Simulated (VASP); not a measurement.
# Magnetic order in a calculation of CrCuO₂

CrCuO₂, trigonal, space group R3̄m (No. 166). Collinear spins, PBE+U in VASP. Arrows show the moments; their direction in space is only a way to draw them. Other atoms are drawn small. Thin lines mark a cell that repeats in the calculation.

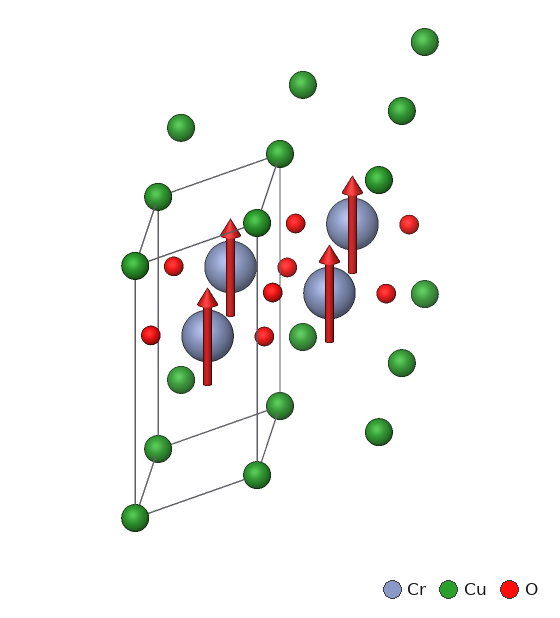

The Cr atoms carry 2.95 μB each, as VASP attributes them to the atoms. The cell that ran holds one such atom, so the moments of all Cr atoms are parallel by construction. One run doesn't tell whether another order has a lower energy.

Cost of the run (VASP, SCF, PBE+U, spin-polarised, CrCuO2, 4 atoms, k-mesh 10×10×10, cutoff 480 eV): 2.1 min of wall time on 4 MPI ranks of Intel Xeon 6975P-C (Granite Rapids), shared host.
